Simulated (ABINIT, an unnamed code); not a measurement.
## How the form of the self-energy moves the gap of LiH2N (P-42_1m)

How much does the gap of LiH2N (P-42_1m) depend on the approximation to the self-energy?

Program: ABINIT 10.8.3. Level of theory: LDA and many-body steps on it, plane waves. Results are calculated unless marked as measured.

## (1) The starting structure

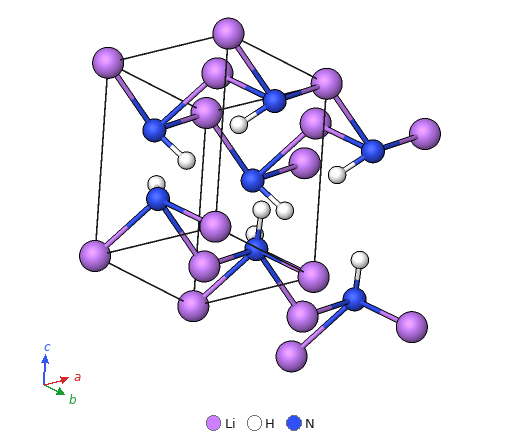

The starting structure, seen from a free direction (lithium purple, hydrogen white, nitrogen blue). 1×2×1 cells are drawn. Some periodic images of atoms are drawn too.

The cell and positions are those that the Materials Project relaxed with its own functionals (PBE, PBE+U or r2SCAN), kept fixed.

## (2) Empty states on the mesh, 4×4×2 mesh, 115 bands

This step: ABINIT 10.8.3; DFT, LDA, plane waves, norm-conserving pseudopotentials.

The sums over transitions need many empty states on a uniform mesh; this step solves for them.

run.abi reads:

```
acell 3*1.0 Angstrom
rprim 
  3.549629640000 0.000000000000 0.000000000000
  0.000000000000 3.549629640000 0.000000000000
  0.000000000000 0.000000000000 4.747717750000
ntypat 3
znucl 3 1 7
natom 8
typat 1 1 2 2 2 2 3 3
xred 
  0.500000000000 0.500000000000 0.000000000000
  0.000000000000 0.000000000000 0.000000000000
  0.155680380000 0.655680380000 0.640877360000
  0.344319620000 0.155680380000 0.359122640000
  0.844319620000 0.344319620000 0.640877360000
  0.655680380000 0.844319620000 0.359122640000
  0.000000000000 0.500000000000 0.780522380000
  0.500000000000 0.000000000000 0.219477620000
pp_dirpath "pseudos"
pseudos "Li.upf, H.upf, N.upf"
ecut 36
ngkpt 4 4 2
nshiftk 1
shiftk 0 0 0
kptopt 1
chksymbreak 0
irdden 1
istwfk *1
nband 115
prtvol 0
optdriver 6
gwr_task "HDIAGO"
paral_kgb 0
occopt 1
indata_prefix "in"
outdata_prefix "out"
tmpdata_prefix "tmp"
```

Run with:

```bash
$ OMP_NUM_THREADS=1 mpirun -n 4 abinit run.abi > log
```

What it wrote:

```text
.Version 10.8.3 of ABINIT. v10.8.2 released Aug 2026.

 Symmetries : space group P-4 2_1 m (#113); Bravais tP (primitive tetrag.)
[... echo of the input left out ...]
== DATASET  1 ==================================================================
-   mpi_nproc: 4, omp_nthreads: 1 (-1 if OMP is not activated)

--- !DatasetInfo
iteration_state: {dtset: 1, }
dimensions: {natom: 8, nkpt: 12, mband: 115, nsppol: 1, nspinor: 1, nspden: 1, mpw: 4184, }
cutoff_energies: {ecut:  36.0, pawecutdg:  -1.0, }
[...]
Direct band gap semiconductor
 Fundamental gap:     3.308 (eV)
   VBM:    -0.200 (eV) at k: [ 0.0000E+00,  0.0000E+00,  0.0000E+00]
   CBM:     3.108 (eV) at k: [ 0.0000E+00,  0.0000E+00,  0.0000E+00]
 Direct gap:         3.308 (eV) at k: [ 0.0000E+00,  0.0000E+00,  0.0000E+00]

== END DATASET(S) ==============================================================
================================================================================

 -outvars: echo values of variables after computation  --------
           etotal      0.0000000000E+00
            nband         115
             nkpt          12
          spgroup         113
 [... the other variables as echoed above ...]

 Calculation completed.
```

It took 2.8 min on 4 MPI ranks of Intel Xeon Platinum 8259CL at 2.50GHz (Skylake/Cascade Lake), shared host; peak memory 4 GiB.

This step gave:

| Property | Result |
| --- | --- |
| gap | 3.308 eV |
| k of the valence top | 0, 0, 0 |
| k of the conduction bottom | 0, 0, 0 |
| least direct gap | 3.308 eV |
| k points computed | 12 |
| lowest point of the top converged band, above the valence top | 72.5605 eV |

On this mesh the gap is 3.308 eV.

The density comes from a self-consistent run that is not shown.

## (3) Screening, 4×4×2 mesh, 49 bands, screening to 114.3 eV

The RPA dielectric matrix is built and inverted for each q.

This step: RPA screening on LDA, plane waves, norm-conserving pseudopotentials.

Changes to run.abi since step 2:

```diff
@@ -26,10 +26,11 @@
 chksymbreak 0
-irdden 1
 istwfk *1
-nband 115
-prtvol 0
-optdriver 6
-gwr_task "HDIAGO"
-paral_kgb 0
 occopt 1
+irdwfk 1
+optdriver 3
+nband 49
+ecuteps 4.2
+inclvkb 2
+awtr 1
+symchi 1
 indata_prefix "in"
```

What it wrote:

```text
.Version 10.8.3 of ABINIT. v10.8.2 released Aug 2026.

 Symmetries : space group P-4 2_1 m (#113); Bravais tP (primitive tetrag.)
[... echo of the input left out ...]
== DATASET  1 ==================================================================
-   mpi_nproc: 4, omp_nthreads: 1 (-1 if OMP is not activated)

--- !DatasetInfo
iteration_state: {dtset: 1, }
dimensions: {natom: 8, nkpt: 12, mband: 49, nsppol: 1, nspinor: 1, nspden: 1, mpw: 4184, }
cutoff_energies: {ecut:  36.0, pawecutdg:  -1.0, }
electrons: {nelect:   2.00000000E+01, charge:   0.00000000E+00, occopt:   1.00000000E+00, tsmear:   1.00000000E-02, }

 SCREENING: Calculation of the susceptibility and dielectric matrices

 Based on a program developped by R.W. Godby, V. Olevano, G. Onida, and L. Reining.
 Incorporated in ABINIT by V. Olevano, G.-M. Rignanese, and M. Torrent.
.Using double precision arithmetic ; gwpc =  8

[... cell and pseudopotentials left out ...]
--------------------------------------------------------------------------------

 ==== K-mesh for the wavefunctions ====
 Number of points in the irreducible wedge :    12
[... list of points left out ...]
 Together with  8 symmetry operations and time-reversal symmetry
 yields    32 points in the full Brillouin Zone.

 ==== Q-mesh for the screening function ====
 Number of points in the irreducible wedge :    12
[... list of points left out ...]
 Together with  8 symmetry operations and time-reversal symmetry
 yields    32 points in the full Brillouin Zone.

 setmesh: FFT mesh size selected  =    30x   30x   36
          total number of points  =        32400

 vcoul_init : cutoff-mode = AUXILIARY_FUNCTION
 q-points for optical limit:   1
     1)      0.000010    0.000020    0.000030

- screening: taking advantage of time-reversal symmetry
- Maximum band index for partially occupied states nbvw = 10
- Remaining bands to be divided among processors   nbcw = 39
- Number of bands treated by each node ~9

 Number of electrons calculated from density =   20.0000; Expected =   20.0000
 average of density, n =  0.049543
 r_s =    1.6891
 omega_plasma =   21.4707 [eV]

 calculating chi0 at frequencies [eV] :
  1    0.000000E+00    0.000000E+00
  2    0.000000E+00    2.147073E+01

--------------------------------------------------------------------------------
  q-point number  1        q = ( 0.000000, 0.000000, 0.000000) [r.l.u.]
--------------------------------------------------------------------------------
[... chi0 elements left out ...]
 For q-point:  0.000010 0.000020 0.000030
  dielectric constant =   2.7924
  dielectric constant without local fields =   3.1065

  Average fulfillment of the sum rule on Im[epsilon] for q-point    1 :     49.34  [%]
[... wings left out ...]
  q-point number  2        q = ( 0.250000, 0.000000, 0.000000) [r.l.u.]
--------------------------------------------------------------------------------
[... chi0 elements left out ...]
  Average fulfillment of the sum rule on Im[epsilon] for q-point    2 :     64.72  [%]

 [... 10 further q-points ...]
```

Run time: 25 s. Hardware: 4 MPI ranks; peak memory 0.89 GiB.

This step gave:

```yaml
eps_infinity_with_local_fields_on_this_mesh_along_the_program_s_q_direction: 2.792
the_same_without_local_fields: 3.107
plasma_frequency: 21.47 eV
plane_waves_in_the_screening_matrix: 157
```

Local fields lower ε∞ by 10 %. On a Γ-centred mesh this coarse the value itself is usually too large, while a short band sum pulls it down.

## (4) G0W0, Godby-Needs plasmon pole

The self-energy is evaluated for the states that the input lists, and the levels follow from it, in one-shot runs by the linearised quasiparticle equation.

This step: G0W0 on LDA, plane waves, norm-conserving pseudopotentials.

Changes to run.abi since step 3:

```diff
@@ -29,8 +29,15 @@
 irdwfk 1
-optdriver 3
+optdriver 4
 nband 49
+gwcalctyp 0
+ecutsigx 36
+symsigma 1
+nkptgw 1
+kptgw 
+  0.0000000000 0.0000000000 0.0000000000
+bdgw 
+  9 12
 ecuteps 4.2
-inclvkb 2
-awtr 1
-symchi 1
+irdscr 1
+ppmodel 1
 indata_prefix "in"
```

What it wrote:

```text
.Version 10.8.3 of ABINIT. v10.8.2 released Aug 2026.

 Symmetries : space group P-4 2_1 m (#113); Bravais tP (primitive tetrag.)
[... echo of the input left out ...]
== DATASET  1 ==================================================================
-   mpi_nproc: 4, omp_nthreads: 1 (-1 if OMP is not activated)

--- !DatasetInfo
iteration_state: {dtset: 1, }
dimensions: {natom: 8, nkpt: 12, mband: 49, nsppol: 1, nspinor: 1, nspden: 1, mpw: 4184, }
cutoff_energies: {ecut:  36.0, pawecutdg:  -1.0, }
electrons: {nelect:   2.00000000E+01, charge:   0.00000000E+00, occopt:   1.00000000E+00, tsmear:   1.00000000E-02, }

 SIGMA: Calculation of the GW corrections

 Based on a program developped by R.W. Godby, V. Olevano, G. Onida, and L. Reining.
 Incorporated in ABINIT by V. Olevano, G.-M. Rignanese, and M. Torrent.
.Using double precision arithmetic ; gwpc =  8

[... cell and pseudopotentials left out ...]
--------------------------------------------------------------------------------

 ==== K-mesh for the wavefunctions ====
 Number of points in the irreducible wedge :    12
[... list of points left out ...]
 Together with  8 symmetry operations and time-reversal symmetry
 yields    32 points in the full Brillouin Zone.

 ==== Q-mesh for screening function ====
 Number of points in the irreducible wedge :    12
[... list of points left out ...]
 Together with  8 symmetry operations and time-reversal symmetry
 yields    32 points in the full Brillouin Zone.

 vcoul_init : cutoff-mode = AUXILIARY_FUNCTION
 q-points for optical limit:   1
     1)      0.000010    0.000020    0.000030
 setmesh: FFT mesh size selected  =    40x   40x   50
          total number of points  =        80000

 Number of electrons calculated from density =   20.0000; Expected =   20.0000
 average of density, n =  0.049543
 r_s =    1.6891
 omega_plasma =   21.4707 [eV]

 === KS Band Gaps ===
  >>>> For spin  1
   Minimum direct gap =   3.3082 [eV], located at k-point      :   0.0000  0.0000  0.0000
   Fundamental gap    =   3.3082 [eV], Top of valence bands at :   0.0000  0.0000  0.0000
                                       Bottom of conduction at :   0.0000  0.0000  0.0000
 SIGMA fundamental parameters:
 PLASMON POLE MODEL  1
 number of plane-waves for SigmaX                 4173
 number of plane-waves for SigmaC and W            157
 number of plane-waves for wavefunctions          4173
 number of bands                                    49
 number of independent spin polarizations            1
 number of spinorial components                      1
 number of k-points in IBZ                          12
 number of q-points in IBZ                          12
 number of symmetry operations                       8
 number of k-points in BZ                           32
 number of q-points in BZ                           32
 number of frequencies for dSigma/dE                 9
 frequency step for dSigma/dE [eV]                0.25
 number of omega for Sigma on real axis              0
 max omega for Sigma on real axis  [eV]           0.00
 zcut for avoiding poles [eV]                     0.10

 EPSILON^-1 parameters (SCR file):
 dimension of the eps^-1 matrix on file            157
 dimension of the eps^-1 matrix used               157
 number of plane-waves for wavefunctions          4173
 number of bands                                    49
 number of q-points in IBZ                          12
 number of frequencies                               2
 number of real frequencies                          1
 number of imag frequencies                          1

 matrix elements of self-energy operator (all in [eV])

 Perturbative Calculation

--- !SelfEnergy_ee
iteration_state: {dtset: 1, }
kpoint     : [   0.000,    0.000,    0.000, ]
spin       : 1
KS_gap     :    3.308
QP_gap     :    5.564
Delta_QP_KS:    2.256
data: !SigmaeeData |
     Band     E0 <VxcDFT>   SigX SigC(E0)      Z dSigC/dE  Sig(E)    E-E0       E
        9  -0.200 -15.852 -20.254   3.422   0.795  -0.258 -16.630  -0.778  -0.978
       10  -0.200 -15.852 -20.254   3.422   0.795  -0.258 -16.630  -0.778  -0.978
       11   3.108 -10.318  -5.653  -2.914   0.844  -0.185  -8.840   1.478   4.586
       12   4.922  -7.800  -3.051  -3.117   0.858  -0.166  -6.400   1.400   6.322

== END DATASET(S) ==============================================================
================================================================================

 -outvars: echo values of variables after computation  --------
           etotal      0.0000000000E+00
            nband          49
             nkpt          12
          spgroup         113
 [... the other variables as echoed above ...]

 Calculation completed.
```

Run time: 5 s. Hardware: 4 MPI ranks; peak memory 0.64 GiB; 19 s of CPU time.

This step gave:

- G0W0 gap on the points computed: 5.564 eV
- starting gap on the mesh: 3.308 eV
- k of the valence top: 0, 0, 0
- k of the conduction bottom: 0, 0, 0
- Z at the valence top: 0.795
- Z at the conduction bottom: 0.844
- least direct G0W0 gap on the computed points: 5.564 eV

The gap on the mesh goes from 3.31 eV to 5.56 eV, a correction of +2.26 eV.

## (5) G0W0, von der Linden-Horsch plasmon pole

Changes to run.abi since step 4:

```diff
@@ -41,3 +41,3 @@
 irdscr 1
-ppmodel 1
+ppmodel 3
 indata_prefix "in"
```

What it wrote:

```text
.Version 10.8.3 of ABINIT. v10.8.2 released Aug 2026.

 Symmetries : space group P-4 2_1 m (#113); Bravais tP (primitive tetrag.)
[... echo of the input left out ...]
== DATASET  1 ==================================================================
-   mpi_nproc: 4, omp_nthreads: 1 (-1 if OMP is not activated)

--- !DatasetInfo
iteration_state: {dtset: 1, }
dimensions: {natom: 8, nkpt: 12, mband: 49, nsppol: 1, nspinor: 1, nspden: 1, mpw: 4184, }
cutoff_energies: {ecut:  36.0, pawecutdg:  -1.0, }
electrons: {nelect:   2.00000000E+01, charge:   0.00000000E+00, occopt:   1.00000000E+00, tsmear:   1.00000000E-02, }

 SIGMA: Calculation of the GW corrections

 Based on a program developped by R.W. Godby, V. Olevano, G. Onida, and L. Reining.
 Incorporated in ABINIT by V. Olevano, G.-M. Rignanese, and M. Torrent.
.Using double precision arithmetic ; gwpc =  8

[... cell and pseudopotentials left out ...]
--------------------------------------------------------------------------------

 ==== K-mesh for the wavefunctions ====
 Number of points in the irreducible wedge :    12
[... list of points left out ...]
 Together with  8 symmetry operations and time-reversal symmetry
 yields    32 points in the full Brillouin Zone.

 ==== Q-mesh for screening function ====
 Number of points in the irreducible wedge :    12
[... list of points left out ...]
 Together with  8 symmetry operations and time-reversal symmetry
 yields    32 points in the full Brillouin Zone.

 vcoul_init : cutoff-mode = AUXILIARY_FUNCTION
 q-points for optical limit:   1
     1)      0.000010    0.000020    0.000030
 setmesh: FFT mesh size selected  =    40x   40x   50
          total number of points  =        80000

 Number of electrons calculated from density =   20.0000; Expected =   20.0000
[...]
number of k-points in IBZ                          12
 number of q-points in IBZ                          12
 number of symmetry operations                       8
 number of k-points in BZ                           32
 number of q-points in BZ                           32
 number of frequencies for dSigma/dE                 9
 frequency step for dSigma/dE [eV]                0.25
 number of omega for Sigma on real axis              0
 max omega for Sigma on real axis  [eV]           0.00
 zcut for avoiding poles [eV]                     0.10

 EPSILON^-1 parameters (SCR file):
 dimension of the eps^-1 matrix on file            157
 dimension of the eps^-1 matrix used               157
 number of plane-waves for wavefunctions          4173
 number of bands                                    49
 number of q-points in IBZ                          12
 number of frequencies                               2
 number of real frequencies                          1
 number of imag frequencies                          1

 matrix elements of self-energy operator (all in [eV])

 Perturbative Calculation

--- !SelfEnergy_ee
iteration_state: {dtset: 1, }
kpoint     : [   0.000,    0.000,    0.000, ]
spin       : 1
KS_gap     :    3.308
QP_gap     :    5.702
Delta_QP_KS:    2.394
data: !SigmaeeData |
     Band     E0 <VxcDFT>   SigX SigC(E0)      Z dSigC/dE  Sig(E)    E-E0       E
        9  -0.200 -15.852 -20.254   3.253   0.870  -0.149 -16.851  -0.999  -1.199
       10  -0.200 -15.852 -20.254   3.253   0.870  -0.149 -16.851  -0.999  -1.199
       11   3.108 -10.318  -5.653  -3.116   0.901  -0.110  -8.924   1.395   4.503
       12   4.922  -7.800  -3.051  -3.380   0.913  -0.096  -6.551   1.250   6.171

== END DATASET(S) ==============================================================
================================================================================

 -outvars: echo values of variables after computation  --------
           etotal      0.0000000000E+00
            nband          49
             nkpt          12
          spgroup         113
 [... the other variables as echoed above ...]

 Calculation completed.
```

The job ended after 4.7 s (4 MPI ranks; peak memory 0.53 GiB).

This step gave:

* G0W0 gap on the points computed: 5.702 eV
* starting gap on the mesh: 3.308 eV
* k of the valence top: 0, 0, 0
* k of the conduction bottom: 0, 0, 0
* Z at the valence top: 0.87
* Z at the conduction bottom: 0.901
* least direct G0W0 gap on the computed points: 5.702 eV

Against G0W0 in ABINIT (4×4×2 mesh, 49 bands, screening to 114.3 eV, Godby-Needs plasmon pole), the gap moves by +0.138 eV.

## (6) G0W0, Engel-Farid plasmon pole

Changes to run.abi since step 5:

```diff
@@ -41,3 +41,3 @@
 irdscr 1
-ppmodel 3
+ppmodel 4
 indata_prefix "in"
```

What it wrote:

```text
.Version 10.8.3 of ABINIT. v10.8.2 released Aug 2026.

 Symmetries : space group P-4 2_1 m (#113); Bravais tP (primitive tetrag.)
[... echo of the input left out ...]
== DATASET  1 ==================================================================
-   mpi_nproc: 4, omp_nthreads: 1 (-1 if OMP is not activated)

--- !DatasetInfo
iteration_state: {dtset: 1, }
dimensions: {natom: 8, nkpt: 12, mband: 49, nsppol: 1, nspinor: 1, nspden: 1, mpw: 4184, }
cutoff_energies: {ecut:  36.0, pawecutdg:  -1.0, }
[...]
10  -0.200 -15.852 -20.254   3.347   0.815  -0.226 -16.712  -0.860  -1.060
       11   3.108 -10.318  -5.653  -2.992   0.859  -0.164  -8.881   1.437   4.546
       12   4.922  -7.800  -3.051  -3.215   0.871  -0.148  -6.463   1.337   6.258

== END DATASET(S) ==============================================================
================================================================================

 -outvars: echo values of variables after computation  --------
           etotal      0.0000000000E+00
            nband          49
             nkpt          12
          spgroup         113
 [... the other variables as echoed above ...]

 Calculation completed.
```

Elapsed: 4.8 s, on 4 MPI ranks; peak memory 0.51 GiB; 18 s of CPU time.

Numbers from this step:

| Item | Value |
| --- | --- |
| G0W0 gap on the points computed | 5.606 eV |
| starting gap on the mesh | 3.308 eV |
| k of the valence top | 0, 0, 0 |
| k of the conduction bottom | 0, 0, 0 |
| least direct G0W0 gap on the computed points | 5.606 eV |

Against G0W0 in ABINIT (4×4×2 mesh, 49 bands, screening to 114.3 eV, Godby-Needs plasmon pole), the gap moves by +0.042 eV.

(Continued in part 2 of 2.)

[Paths, hosts, dates, memory and timing lines, banners, echoed tables and standing remarks are left out of the program output.]

[Logs are printed without paths, hosts, clocks, repeated set-up lines and the standing remarks that a program may print on its own settings, such as how far it seeks lower states.]

[Runs of the session that timed out or met a known fault of the program may be left out.]

[Hosts, paths, dates, database ids (printed as entryN), source tags and the programs' standing remarks are cut or masked in the printed files.]

[G0W0 gaps are taken among the corrected bands and points alone; a level outside them can change the order at an edge.]

[Where the unnamed code stands beside ABINIT at settings called matched, ABINIT's density can come from a denser mesh and the files from another edition; pairs whose starting gaps differed by over 0.03 eV were left out, so agreement reads better than it is.]
